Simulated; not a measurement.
# Angle-resolved view of four-layer GeS

How far below the vacuum do the levels of four-layer GeS lie, and where along the normal do they sit?

Method: DFT, LDA, plane-wave PAW, default files, scalar-relativistic.

**1. The structure**

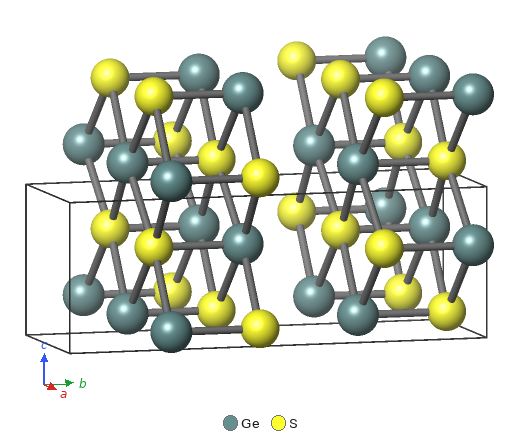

Start, viewed slightly off an axis; germanium teal, sulfur yellow. 2×1×2 cells are drawn. This picture shows the conventional cell, with its axes. Some periodic images of atoms are drawn too.

**2. The crystal that the slab is cut from**

The crystal itself, as given and without relaxation, is the reference for what the surface changes.

input.yaml reads:

```yaml
crystal:
  lattice:
    - [1.9341189539, -5.5289978241, 0.0]
    - [1.9341189539, 5.5289978241, 0.0]
    - [0.0, 0.0, 3.86175071]
  atoms:
    - { symbol: Ge, position: [0.13830015, 0.86169985, 0.25] }
    - { symbol: Ge, position: [0.86169985, 0.13830015, 0.75] }
    - { symbol: S, position: [0.35090328, 0.64909672, 0.25] }
    - { symbol: S, position: [0.64909672, 0.35090328, 0.75] }
kpoints:
  mp_grid: { grid: [8, 8, 8] }
scf:
  occupations: { method: fermi_dirac, width: 0.02 }
  n_extra_bands: 12
hamiltonian:
  xc: lda
  pseudopotentials: { kind: paw }
output:
  forces: true
  stress: true
  dos:
    projected: true
    de: 0.05
    e_range: [-30, 12]
    nscf_kmesh: { grid: [12, 12, 10] }
```

On the command line:

```console
dft run input.yaml --threads 4 --pin off --max-ram 14336MiB --backend cpu --events-out ev --progress --plain --runs-dir out
```

Numbers of over 12 decimals in the logs are rounded to 6 here.

What it wrote:

```text
scf.n_extra_bands = 12 over 20 filled bands (N_el = 40.0): the run solves 32 bands
Engine: dft, x86_64-unknown-linux-gnu
Pseudopotentials: kind: paw
Pseudopotential: Ge, paw, valence charge 14, recommended cutoff 420 eV (normal), Ge.paw
Pseudopotential: S, paw, valence charge 6, recommended cutoff 420 eV (normal), S.paw
Functional definition: SPW92
  exchange = slater_x
  correlation = pw_c
Crystal: 4 atoms, lattice volume = 82.593 Å³
Basis set: ecut = 420 eV, 1637 PW (Γ)
Bands: 32, of which v1, the nominal top of the filled ones, is band 20 counted from 1 (19 counted from 0)
Symmetry: 8 space group operations
Space group: Cmcm (ITA 63), of the structure as read, at distance tolerance 4.4e-5 Å
k-points: 105 of 512
Non-local potential: Ge, projectors of the file, l = 0: 2, l = 1: 2, l = 2: 3, l = 3: 1
Non-local potential: S, projectors of the file, l = 0: 2, l = 1: 2, l = 2: 2
PAW form: soft (Blöchl's): semilocal exchange-correlation on the pseudo side does not see the compensation charge
PAW frozen core: Ge, regenerated for the run's functional, and the local potential with it (the file was generated under x = pbe(κ = 0.804, μ = 0.219515), c = pbe(β = 0.066725))
PAW frozen core: S, regenerated for the run's functional, and the local potential with it (the file was generated under x = pbe(κ = 0.804, μ = 0.219515), c = pbe(β = 0.066725))
PAW one-centre angular grid: Ge, 590 points (default); XC on 64 Gauss nodes
PAW one-centre angular grid: S, 110 points (default); XC on 64 Gauss nodes
Initial density: superposition of atomic densities (neutral atoms: chi_scale 0, normalization atom), corrected by the library's trained network
Initial wavefunctions: pseudopotential atomic-orbital guess
Functional: x = slater, c = lda
SCF iter   1: F=—  HF=-10171.485606 eV  |F-HF|=—  |Δ(HF+E_count)|=         —  Δρ=5.31e-3  dr2=2.56e-2  ethr=1.77e-3  ⟨swp⟩=6.2  Hψ=15581  notcnv=0  defer=64
preconditioner: auto → Resta (q_TF=auto, 2.418 Å⁻¹)  ε∞=2.4  [insulator: Δε(μ)=0.463 eV  Ē_g=21.677 eV  σ=0.020 eV  W_gap=1.00  n_scr=26 (ndim 8)  ℏωp=25.8 eV  f_vac=0.000  D(μ)=0.00/eV (n_scr^D=0)  ε∞_Penn≈2.4]
SCF iter   2: F=—  HF=-10171.478249 eV  |F-HF|=—  |Δ(HF+E_count)|=   7.36e-3  Δρ=2.97e-3  dr2=8.00e-3  ethr=6.39e-5  ⟨swp⟩=2.0  Hψ=4914  notcnv=0  defer=536
SCF iter   3: F=—  HF=-10171.475998 eV  |F-HF|=—  |Δ(HF+E_count)|=   2.25e-3  Δρ=5.00e-4  dr2=2.54e-4  ethr=2.00e-5  ⟨swp⟩=3.0  Hψ=5582  notcnv=0  defer=536
SCF iter   4: F=—  HF=-10171.475922 eV  |F-HF|=—  |Δ(HF+E_count)|=   7.59e-5  Δρ=1.88e-4  dr2=1.72e-5  ethr=6.36e-7  ⟨swp⟩=2.0  Hψ=4924  notcnv=0  defer=536
SCF iter   5: F=—  HF=-10171.475884 eV  |F-HF|=—  |Δ(HF+E_count)|=   3.78e-5  Δρ=6.05e-5  dr2=1.29e-6  ethr=4.30e-8  ⟨swp⟩=2.0  Hψ=4924  notcnv=0  defer=536
SCF iter   6: F=-10171.475884 eV  HF=-10171.475884 eV  |F-HF|=5.12e-9  |Δ(HF+E_count)|=   3.13e-8  Δρ=5.61e-6  dr2=1.37e-8  ethr=2.50e-10  ⟨swp⟩=7.4  Hψ=15886  notcnv=0
SCF 1 converged in 6 iterations: F = -10171.475884 eV  dr2 = 1.37e-8
  greatest PAW one-centre occupation: 0.999 electrons in one spin orbital (limit 2), on the Ge atom at site 1 (counted from 0), in its partial waves of l = 2
NSCF: frozen V_eff on 258 k-points
SCF converged after 6 iterations
Free energy (F): -10171.475884 eV
Harris-Foulkes:  -10171.475884 eV  (|F-HF|=5.12e-9)
Internal energy: -10171.475884 eV  (E = F + TS)
E sigma→0 (E₀):  -10171.475884 eV
Entropy (-TS):   -0.000000 eV (-0.000 meV/atom)
Fermi energy:    7.559446 eV
--- Per-component energies (eV) ---
  E_band       = -315.152782
  E_kinetic    = 432.517175
  E_local      = -5179.707796  (includes V_loc(G=0)·N_el)
  E_nonlocal   = 892.493131
  E_hartree    = 2234.118286
  E_xc         = -342.060518
  E_vxc        = -304.241483  (∫ρ·V_xc dr)
  E_paw        = -5009.104859  (= ΣΔE_a)
  E_vpaw       = -624.447782  (= ΣTr[D̂ρ^β])
  E_aug_tail   = 0.000609  (compensation charges beyond the density's cutoff)
  E_ewald      = -3203.854959
  E_core_change = 4.123048  (= ΣΔE_core)
  E_smearing   = -0.000000  (= −TS)
  E_closure    = 0.000000  (closes the sum)
  Σ components = -10171.475884   (vs F -10171.475884, Δ=0.00e0)
--- Forces (eV/Å), atoms counted from 1 ---
  atom   1  Ge    -0.00000000     0.00835074     0.00000000
  atom   2  Ge     0.00000000    -0.00835074     0.00000000
  atom   3  S      0.00000000    -0.07896346     0.00000000
  atom   4  S     -0.00000000     0.07896346     0.00000000
  max |Σ_I F_I| component: 1.39e-17 eV/Å
--- Stress (GPa, compression-positive) ---
       -3.888392      -0.000000       0.000000
       -0.000000      -2.587135       0.000000
        0.000000       0.000000      -3.814316
  P = ⅓ Tr σ = -3.4299 GPa (-34.299 kbar)
--- Band table (eV; the first three rows and the last of 105) ---
  k-point 0: bands = [... 16 lower, 3.5794, 5.0211, 5.4953, 6.7882, 10.8980, 11.6190, 12.0570, 12.3396, ... 8 higher]
  k-point 1: bands = [... 16 lower, 3.7101, 5.1212, 5.7708, 6.6176, 10.9200, 11.1580, 11.2153, 12.1050, ... 8 higher]
  k-point 2: bands = [... 16 lower, 4.0892, 5.3717, 6.2149, 6.3609, 9.6958, 9.8139, 10.6656, 11.0527, ... 8 higher]
  k-point 104: bands = [... 16 lower, 5.1610, 5.1610, 6.4837, 6.4837, 9.2587, 9.2587, 9.3191, 9.3191, ... 8 higher]
```

The job ended after 12 s (4 threads of Intel Xeon at 2.70GHz, shared host; peak memory 0.6 GiB; 45 s of CPU time).

The column dr2 measures how far the density is from self-consistency, as an energy; F and HF (Harris–Foulkes) agree once it is small.

Numbers from this step:

```yaml
free_energy: -10171.4759 eV
fermi_energy: 7.559 eV
symmetry_operations: 8
pressure: -3.430 GPa
gap_on_the_k_mesh: 0.4908 eV
zero_of_energy: valence-band maximum
share_of_occupied_states_in_no_projected_shell: 0.0036 of the occupied states in the window
```

Simulated valence spectra by photon energy, shown to 13 eV, since a deeper line would dwarf them at some energies; the 100 % can be that line's tail at the edge; this run's widths, added to any smearing of the DOS itself: Gaussian 0.1 eV, Lorentzian 0.05 eV plus 0.05 an eV of depth. Table of intensity by binding energy, zero at the valence-band maximum; values in % of the maximum within 13 eV:

```csv
binding energy (eV),21.2 eV,150 eV,400 eV,1486.7 eV,5414.7 eV
0,2.63,4.92,5.20,3.62,2.66
2,95.2,95.6,95.6,72.6,47.3
4,51.7,48.4,51.0,41.4,26.4
6,10.8,17.9,20.8,21.6,22.0
8,15.1,35.4,44.7,60.8,82.5
10,0.935,8.95,10.2,7.89,7.10
12,-,30.9,40.4,49.3,48.1
```

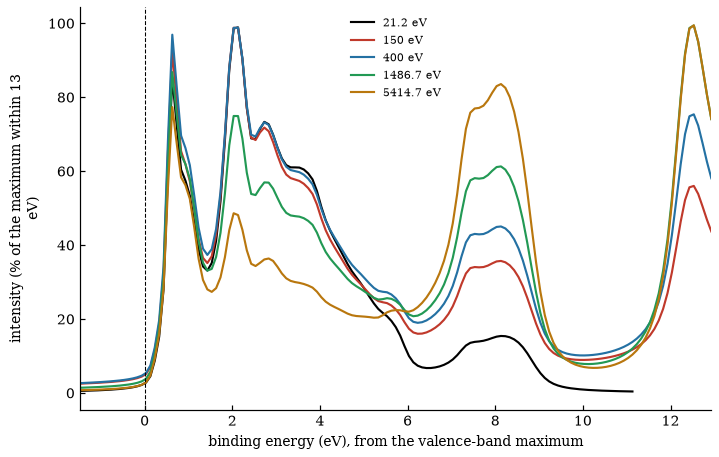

Intensity against binding energy.

The spectra weight each projected shell by its atomic cross section (Dirac–Hartree–Slater) and angular factor, for unpolarised light with the analyser at 45° from the beam. Broadening, on top of any smearing of the DOS itself: a Gaussian of 0.1 eV and a Lorentzian of 0.05 eV plus 0.05 times the binding energy (full widths), Fermi edge at 300 K. Curves are cut 10 eV under the photon energy, above any shell that the free atom's threshold puts out of reach, or at the lower edge of the window: 11.2 eV at 21.2 eV, 26.2 eV at 150 eV, 26.2 eV at 400 eV, 26.2 eV at 1486.7 eV and 26.2 eV at 5414.7 eV. Dipole terms alone, which is rough above 3 keV; no background, satellites or final-state effects.

Share of each shell in the spectrum's area (%), by photon energy:

```csv
shell,21.2 eV,150 eV,400 eV,1486.7 eV,5414.7 eV
Ge 4s,0.1,0.7,1.1,5.2,24.6
Ge 4p,19.5,0.3,0.7,2.8,6.3
Ge 3d,0.0,93.3,92.6,80.8,45.4
S 3s,0.0,1.5,1.9,6.4,18.8
S 3p,80.5,4.3,3.7,4.9,4.8
```

Cross sections used, in Mb an electron:

```
shell  21.2 eV  150 eV  400 eV  1486.7 eV  5414.7 eV
Ge 4s   0.0022   0.028  0.0069     7.4e-4     5.4e-5
Ge 4p     0.73   0.012  0.0043     3.6e-4     1.2e-5
Ge 3d        -    0.63    0.10     0.0019     1.5e-5
 S 3s        -   0.067   0.013     9.8e-4     4.3e-5
 S 3p      1.1   0.071  0.0092     2.5e-4     3.5e-6
```

At this lattice the functional leaves a pressure of -3.4 GPa, which narrows the bands against the functional's own equilibrium.

(Continued in part 2 of 4.)

[Logs are printed without paths, hosts, clocks, repeated set-up lines and the standing remarks that a program may print on its own settings, such as how far it seeks lower states.]

[Hosts, paths, dates, database ids (printed as entryN), source tags and the programs' standing remarks are cut or masked in the printed files.]

[Maps of the electrostatic potential energy from the program leave out the sawtooth potential of an applied field or a dipole correction, so their vacuum need not be flat; work functions include it.]
